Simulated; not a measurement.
**Single-point calculation, with input and output: CrAgSe2 (part 1 of 2)**

- system: CrAgSe2 (8 atoms in the cell)
- method: DFT PBE+U, scalar-relativistic, plane waves, PAW, Ueff = 3.7 eV on Cr d, spin-polarised

The structure derives from an entry of the Crystallography Open Database. Figures and captions count atoms from 1; the log counts them from 0 in places.

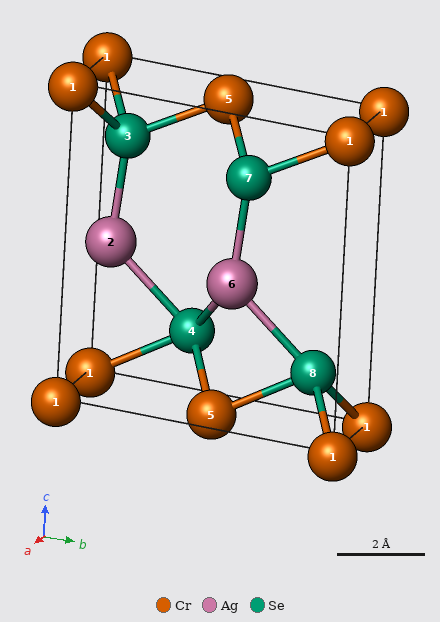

Figure 1. The structure (ball-and-stick view of the reduced cell, seen slightly off an axis; atoms are numbered from 1 in the order of the input).

Input:
```yaml
crystal:
  lattice:
    - [1.9192970954, 1.1081066947, 7.0089144761]
    - [-1.9192970954, 1.1081066947, 7.0089144761]
    - [0.0, -6.6486401682, 0.0]
  atoms:
    - { symbol: Cr, position: [-0.0070205198, -0.0070205198, -0.0023401732], spin: 3.0 }
    - { symbol: Ag, position: [0.217300614, 0.217300614, 0.072433538] }
    - { symbol: Se, position: [0.399074337, 0.399074337, 0.133024779] }
    - { symbol: Se, position: [1.0961455689, 1.0961455689, 0.3653818563] }
    - { symbol: Cr, position: [0.4929794802, 0.4929794802, 0.4976598268], spin: -3.0 }
    - { symbol: Ag, position: [0.717300614, 0.717300614, 0.572433538] }
    - { symbol: Se, position: [0.899074337, 0.899074337, 0.633024779] }
    - { symbol: Se, position: [1.5961455689, 1.5961455689, 0.8653818563] }
basis:
  ecutwfc: 420
  ecutrho_ratio: 4
kpoints:
  mp_grid: { grid: [4, 4, 2] }
hamiltonian:
  xc: pbe
  hubbard: { sites: [{ species: Cr, l: d, u_eff: 3.7 }] }
scf:
  occupations: { method: gaussian, width: 0.05 }
output:
  forces: true
  stress: true
  eigenvalues: true
  populations: true
  hubbard: { sites: [{ species: Cr, l: d }] }
magnetization:
  spin_polarized: true
```

Machine: 8 threads of Intel Xeon (Sapphire Rapids), 32 GiB of memory available, shared host.

Command:
```bash
dft run input.yaml --threads 8 --pin off --max-ram 22528MiB --backend cpu --events-out ev --progress --plain --runs-dir out
```

The program's output:
```
Cr: projections on atomic orbitals take those of the free atom [Ne] 3s2 3p6 3d5 4s1, of charge +0.00 (hamiltonian.pseudopotentials.projection_atoms); the dataset's partial waves leave at most 7.0e-7 of an orbital's norm unspanned inside its sphere
Ag: projections on atomic orbitals take those of the free atom [Ar 3d10] 4s2 4p6 4d10 5s1, of charge +0.00 (hamiltonian.pseudopotentials.projection_atoms); the dataset's partial waves leave at most 1.2e-5 of an orbital's norm unspanned inside its sphere
Se: projections on atomic orbitals take those of the free atom [Ar] 3d10 4s2 4p4, of charge +0.00 (hamiltonian.pseudopotentials.projection_atoms); the dataset's partial waves leave at most 2.3e-6 of an orbital's norm unspanned inside its sphere
Engine: dft, x86_64-unknown-linux-gnu
Pseudopotentials: kind: paw
Pseudopotential: Cr, paw, valence charge 14, recommended cutoff 420 eV (normal), Cr.paw
Pseudopotential: Ag, paw, valence charge 19, recommended cutoff 420 eV (normal), Ag.paw
Pseudopotential: Se, paw, valence charge 16, recommended cutoff 420 eV (normal), Se.paw
Functional definition: PBE
  parameter kappa = 0.804
  parameter beta = 0.06672455060314922
  exchange = pbe_x(kappa = kappa, mu = beta*pi^2/3)
  correlation = pbe_c(beta = beta)
Crystal: 8 atoms, lattice volume = 178.878 Å³
Basis set: ecut = 420 eV, 3483 PW (Γ), exchange–correlation on 100×100×90 points (8 copies of the dense FFT grid, shifted against one another)
Bands: 82, of which v1, the nominal top of the filled ones, is band 65 counted from 1 (64 counted from 0)
Symmetry: 2 space group operations
Space group: Cm (ITA 8), of the structure as read, at distance tolerance 5.6e-5 Å
Magnetic group: BNS 8.35 (UNI 42), of the structure as read, at distance tolerance 5.6e-5 Å
k-points: 14 of 32 (time reversal used)
Non-local potential: Cr, projectors of the file, l = 0: 3, l = 1: 2, l = 2: 3, l = 3: 1
Non-local potential: Ag, projectors of the file, l = 0: 3, l = 1: 2, l = 2: 2, l = 3: 1
Non-local potential: Se, projectors of the file, l = 0: 2, l = 1: 2, l = 2: 3, l = 3: 1
PAW form: soft (Blöchl's): semilocal exchange-correlation on the pseudo side does not see the compensation charge
PAW one-centre angular grid: Cr, 590 points (default); XC on 64 Gauss nodes
PAW one-centre angular grid: Ag, 590 points (default); XC on 64 Gauss nodes
PAW one-centre angular grid: Se, 590 points (default); XC on 64 Gauss nodes
Initial density: superposition of atomic densities (chi_scale 0.1, normalization cell, long waves kept (reshape's long-wave potential 0.11 eV rms))
Starting moments: Σ|m| = 6 μB on 2 of 8 sites
Starting magnetic order: antiferromagnet; a translation exchanges its spin sublattices: spin-degenerate at every k-point
Initial wavefunctions: pseudopotential atomic-orbital guess
Functional: x = pbe(κ = 0.804, μ = 0.2195149727645171), c = pbe(β = 0.06672455060314922)
the translation (0.5, 0.5, 0.5) carries every atom to within crystal.symmetry.tolerance of an atom of its element with the starting moment reversed, but both spin channels are solved: the dense FFT box has an odd point count along it
SCF iter   1: F=—  HF=-43812.001927 eV  |F-HF|=—  |Δ(HF+E_count)|=         —  Δρ=4.65e-2 (↑4.65e-2 ↓4.65e-2)  dr2=2.21e1  dr2_m=1.24e0  M=-0.000 μB ∫|m|=8.448 μB  β_m=1.00  ethr=3.10e-3  ⟨swp⟩=5.3  Hψ=7372  notcnv=0  defer=44
preconditioner: auto → Kerker (q_TF=auto, 2.587 Å⁻¹)  [metal: Δε(μ)=0.028 eV  Ē_g=8.405 eV  σ=0.050 eV  W_gap=0.29  n_scr=50 (ndim 8)  ℏωp=21.1 eV  f_vac=0.068  D(μ)=7.74/eV (n_scr^D=66)]
spin=Collinear: Kerker preconditioning applied to the charge; magnetization (m = ρ↑ − ρ↓) channel mixes plain (no charge-response kernel on spin).
SCF iter   2: F=—  HF=-43811.022932 eV  |F-HF|=—  |Δ(HF+E_count)|=   9.79e-1  Δρ=1.49e-2 (↑1.49e-2 ↓1.49e-2)  dr2=3.06e0  dr2_m=9.59e-2  M=-0.000 μB ∫|m|=8.486 μB  β_m=1.00  ethr=3.10e-3  ⟨swp⟩=2.6  Hψ=3917  notcnv=0  defer=232
preconditioner: auto → Resta (q_TF=auto, 2.587 Å⁻¹)  ε∞=6.6  [insulator: Δε(μ)=0.139 eV  Ē_g=8.920 eV  σ=0.050 eV  W_gap=0.95  n_scr=50 (ndim 8)  ℏωp=21.1 eV  f_vac=0.066  D(μ)=0.31/eV (n_scr^D=0)  ε∞_Penn≈6.6]
spin=Collinear: Resta preconditioning applied to the charge; magnetization (m = ρ↑ − ρ↓) channel mixes plain (no charge-response kernel on spin).
SCF iter   3: F=—  HF=-43811.325242 eV  |F-HF|=—  |Δ(HF+E_count)|=   3.02e-1  Δρ=9.80e-3 (↑9.80e-3 ↓9.80e-3)  dr2=1.38e0  dr2_m=5.56e-3  M=-0.000 μB ∫|m|=8.542 μB  β_m=1.00  ethr=2.35e-3  ⟨swp⟩=2.0  Hψ=2400  notcnv=0  defer=232
SCF iter   4: F=—  HF=-43811.313037 eV  |F-HF|=—  |Δ(HF+E_count)|=   1.22e-2  Δρ=2.82e-3 (↑2.82e-3 ↓2.82e-3)  dr2=3.64e-2  dr2_m=3.54e-3  M=0.000 μB ∫|m|=8.556 μB  β_m=1.00  ethr=1.06e-3  ⟨swp⟩=2.8  Hψ=3641  notcnv=0  defer=250
SCF iter   5: F=—  HF=-43811.428223 eV  |F-HF|=—  |Δ(HF+E_count)|=   1.15e-1  Δρ=3.64e-3 (↑3.64e-3 ↓3.64e-3)  dr2=9.73e-2  dr2_m=7.29e-3  M=-0.000 μB ∫|m|=8.444 μB  β_m=0.30  ethr=2.80e-5  ⟨swp⟩=2.1  Hψ=4282  notcnv=0  defer=288
SCF iter   6: F=—  HF=-43811.495343 eV  |F-HF|=—  |Δ(HF+E_count)|=   6.71e-2  Δρ=1.15e-3 (↑1.15e-3 ↓1.15e-3)  dr2=8.04e-3  dr2_m=1.32e-3  M=-0.000 μB ∫|m|=8.451 μB  β_m=1.00  ethr=2.80e-5  ⟨swp⟩=2.1  Hψ=2910  notcnv=0  defer=288
SCF iter   7: F=—  HF=-43811.538169 eV  |F-HF|=—  |Δ(HF+E_count)|=   4.28e-2  Δρ=4.89e-4 (↑4.89e-4 ↓4.88e-4)  dr2=1.03e-3  dr2_m=5.64e-5  M=-0.000 μB ∫|m|=8.428 μB  β_m=0.30  ethr=6.19e-6  ⟨swp⟩=2.1  Hψ=3036  notcnv=0  defer=280
SCF iter   8: F=—  HF=-43811.559803 eV  |F-HF|=—  |Δ(HF+E_count)|=   2.16e-2  Δρ=6.02e-4 (↑6.02e-4 ↓6.02e-4)  dr2=2.82e-3  dr2_m=8.24e-5  M=0.000 μB ∫|m|=8.417 μB  β_m=0.30  ethr=7.90e-7  ⟨swp⟩=2.1  Hψ=4084  notcnv=0  defer=280
Mixer restart at iter 8: flushing history
spin-set hold released at iteration 8 (site moments contracting): the magnetisation degrees of freedom join the quasi-Newton model from the next iteration; the mixer history was flushed
SCF iter   9: F=—  HF=-43811.570804 eV  |F-HF|=—  |Δ(HF+E_count)|=   1.10e-2  Δρ=8.47e-4 (↑8.47e-4 ↓8.47e-4)  dr2=2.18e-3  dr2_m=8.11e-4  M=0.000 μB ∫|m|=8.373 μB  β_m=0.62  ethr=7.90e-7  ⟨swp⟩=2.0  Hψ=4022  notcnv=0  defer=280
SCF iter  10: F=—  HF=-43811.583299 eV  |F-HF|=—  |Δ(HF+E_count)|=   1.25e-2  Δρ=8.73e-4 (↑8.73e-4 ↓8.73e-4)  dr2=2.44e-3  dr2_m=9.25e-4  M=-0.000 μB ∫|m|=8.329 μB  β_m=0.81  ethr=7.90e-7  ⟨swp⟩=2.0  Hψ=3170  notcnv=0  defer=280
SCF iter  11: F=—  HF=-43811.589112 eV  |F-HF|=—  |Δ(HF+E_count)|=   5.81e-3  Δρ=8.53e-4 (↑8.53e-4 ↓8.53e-4)  dr2=2.65e-3  dr2_m=7.44e-4  M=0.000 μB ∫|m|=8.255 μB  β_m=0.91  ethr=7.90e-7  ⟨swp⟩=2.0  Hψ=3113  notcnv=0  defer=280
SCF iter  12: F=—  HF=-43811.589274 eV  |F-HF|=—  |Δ(HF+E_count)|=   1.62e-4  Δρ=1.20e-4 (↑1.20e-4 ↓1.20e-4)  dr2=5.50e-5  dr2_m=1.48e-5  M=-0.000 μB ∫|m|=8.239 μB  β_m=0.95  ethr=7.90e-7  ⟨swp⟩=2.0  Hψ=3926  notcnv=0  defer=280
SCF iter  13: F=—  HF=-43811.589324 eV  |F-HF|=—  |Δ(HF+E_count)|=   5.00e-5  Δρ=5.31e-5 (↑5.24e-5 ↓5.31e-5)  dr2=1.61e-5  dr2_m=1.93e-6  M=0.000 μB ∫|m|=8.225 μB  β_m=0.80  ethr=4.23e-8  ⟨swp⟩=2.0  Hψ=3804  notcnv=0  defer=280
SCF iter  14: F=—  HF=-43811.589314 eV  |F-HF|=—  |Δ(HF+E_count)|=   1.05e-5  Δρ=3.33e-5 (↑3.33e-5 ↓3.27e-5)  dr2=6.02e-6  dr2_m=5.24e-7  M=-0.000 μB ∫|m|=8.223 μB  β_m=0.90  ethr=1.24e-8  ⟨swp⟩=2.0  Hψ=3598  notcnv=0  defer=280
SCF iter  15: F=-43811.589313 eV  HF=-43811.589313 eV  |F-HF|=3.50e-8  |Δ(HF+E_count)|=   4.09e-7  Δρ=3.75e-6 (↑2.90e-6 ↓3.75e-6)  dr2=5.57e-8  dr2_m=5.14e-9  M=0.000 μB ∫|m|=8.223 μB  ethr=7.69e-11  ⟨swp⟩=9.6  Hψ=10821  notcnv=0
SCF 1 converged in 15 iterations: F = -43811.589313 eV  dr2 = 5.57e-8
  greatest PAW one-centre occupation: 1.000 electrons in one spin orbital (limit 2), on the Ag atom at site 1 (counted from 0), in its partial waves of l = 0
```

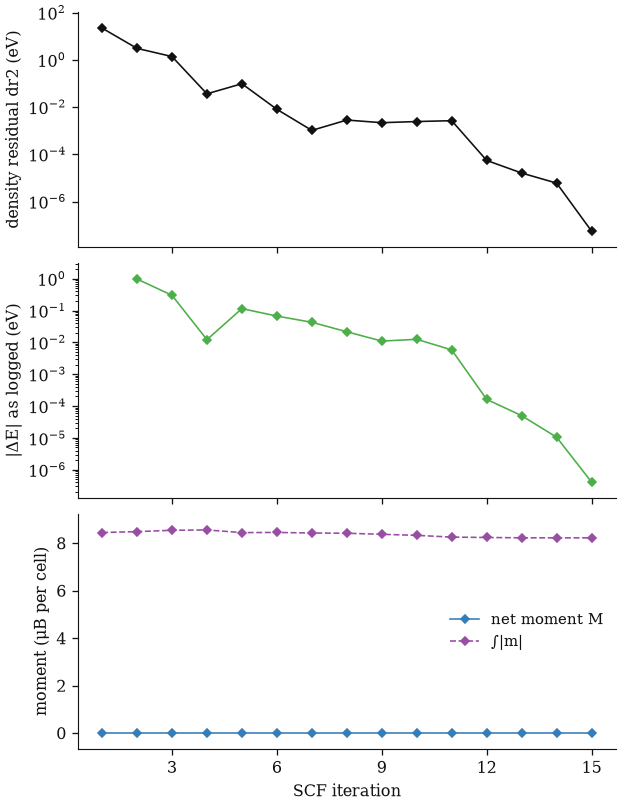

Figure 2. Convergence of the self-consistent field: density residual dr2, size of the energy change and magnetic moment against the SCF iteration. The residual falls unevenly and jumps up by a factor of two or more 2 times on the way down. The net moment stays at 0.0 μB per cell.

```
WARN: an SCF from ferromagnetic starting moments (-3.43, 0.00, 0.00, 0.00, -3.43, 0.00, 0.00, 0.00 Bohr magnetons, atom by atom) was not made, by what the run has read of turns of its moments that order reads lower: the deck asks for what bars it, or types moments that do (magnetization.spin_polarized, in the input reference, names some of the keys), or the run goes by scf.lower_state_search: light, the default, which as a rule tries one only behind a close that has lost an order of both signs, or on which an open d or half-filled 4f shell of a PAW file has lost a moment that was set nearer to Hund's than to what is left; or, under a Hubbard U, one that names an f shell that the input leaves bare beside given moments, or a larger moment for a shell of low spin that is given one. standard, with a start from the atoms, tries one behind each close (in a relaxation, ahead of its steps or at their end). To set out from that order, type those moments (crystal.atoms[].spin; where shells were raised to Hund's moment, beside crystal.symmetry.detect: false) under scf.lower_state_search: light. The bands of the close that named these starting moments, or of the one ahead of a search that led to it (under cold or Methfessel-Paxton smearing those of the Gaussian ahead of it) read a cost of -35.50 meV for the turn to them, carried on from a small turn (-35.50 by the pairs of d shells alone)
SCF converged after 15 iterations
Magnetization: 0.0000 μB (65.0000 up, 65.0000 down)
Absolute magnetization: 8.2313 μB (∫|ρ↑−ρ↓|, with the PAW one-centre terms)
Spin contamination: 3.7399 ħ² per cell (⟨S²⟩ above its minimum at these occupations)
Per-site moments (μB) at R_I (Å): [(3.2847721682804316, 1.0632878002541277), (0.0010429055894199224, 1.0510800947701655), (-0.07614471724473175, 1.0510800947701655), (0.05748761224748811, 1.0916057724758013), (-3.2847596188150776, 1.063287800254127), (-0.0010444282356511536, 1.0510800947701655), (0.07614227162689786, 1.0510800947701655), (-0.0574900544051625, 1.0916057724758013)]
Free energy (F): -43811.589313 eV
Harris-Foulkes:  -43811.589313 eV  (|F-HF|=3.50e-8)
Internal energy: -43811.589313 eV  (E = F + TS)
E sigma→0 (E₀):  -43811.589313 eV
Entropy (-TS):   -0.000000 eV (-0.000 meV/atom)
Fermi energy:    9.810922 eV
--- Per-component energies (eV) ---
  E_band       = -2710.222872
  E_kinetic    = 2209.493503
  E_local      = -19131.589390  (includes V_loc(G=0)·N_el)
  E_nonlocal   = -2052.486494
  E_hartree    = 8962.780094
  E_xc         = -1060.181965
  E_vxc        = -1210.919738  (∫ρ·V_xc dr)
  E_hubbard    = 3.512454  (on-site DFT+U / exact-exchange correction)
  E_vhub       = -10.352895  (the Hubbard potential's part of the band-sum identity)
  E_paw        = -17849.590220  (= ΣΔE_a)
  E_vpaw       = -439.942702  (= ΣTr[D̂ρ^β])
  E_aug_tail   = -0.001027  (compensation charges beyond the density's cutoff)
  E_ewald      = -14893.526268
  E_smearing   = -0.000000  (= −TS)
  E_closure    = -0.000000  (closes the sum)
  Σ components = -43811.589313   (vs F -43811.589313, Δ=0.00e0)
```

The PBE+U single point behind this (8 atoms in its input) took 6 s (wall time) on 8 threads of Intel Xeon Platinum 8488C (Sapphire Rapids). The machine was shared, and the program was a development build.
